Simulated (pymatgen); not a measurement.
# What a change of the lattice constants does to the lines of SiO₂

SiO₂, cubic, space group I4̄3m (No. 217), a = 17.946 Å (computed by DFT). Kinematic patterns for Ag Kα radiation (0.5609 Å), computed for this cell and for copies with all axes scaled by −2.0 % and +1.0 %.

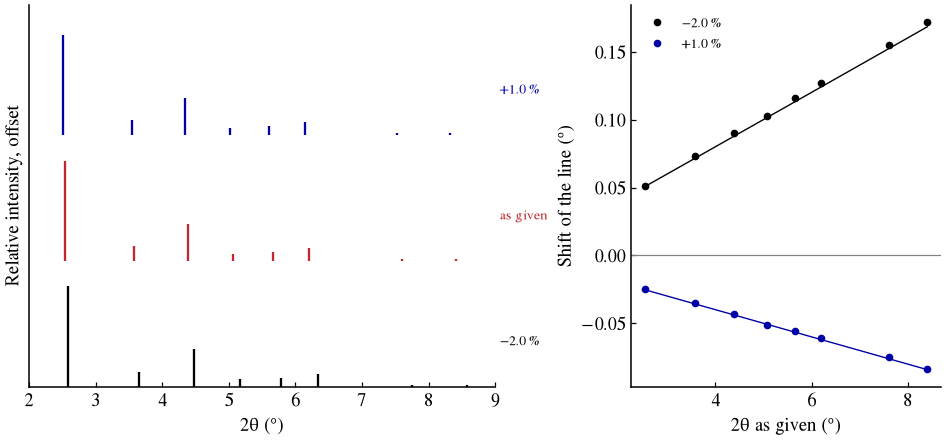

When every axis shrinks by 2.0 %, (110) at 2.53° moves by 0.05° and (332) at 8.41° by 0.17°. Differentiating Bragg's law gives Δ(2θ) = −2 tan θ · Δd/d (the curves on the right), so the same strain shifts lines at high angles most. That's why lattice constants are best taken from them. This is not the usual form of SiO₂, which has the space group P3₁21.

What the underlying runs cost (pymatgen, X-ray powder pattern, SiO2): 3 runs, 2.3 to 2.5 s each, on 1 thread of Arm Neoverse N1, shared host.
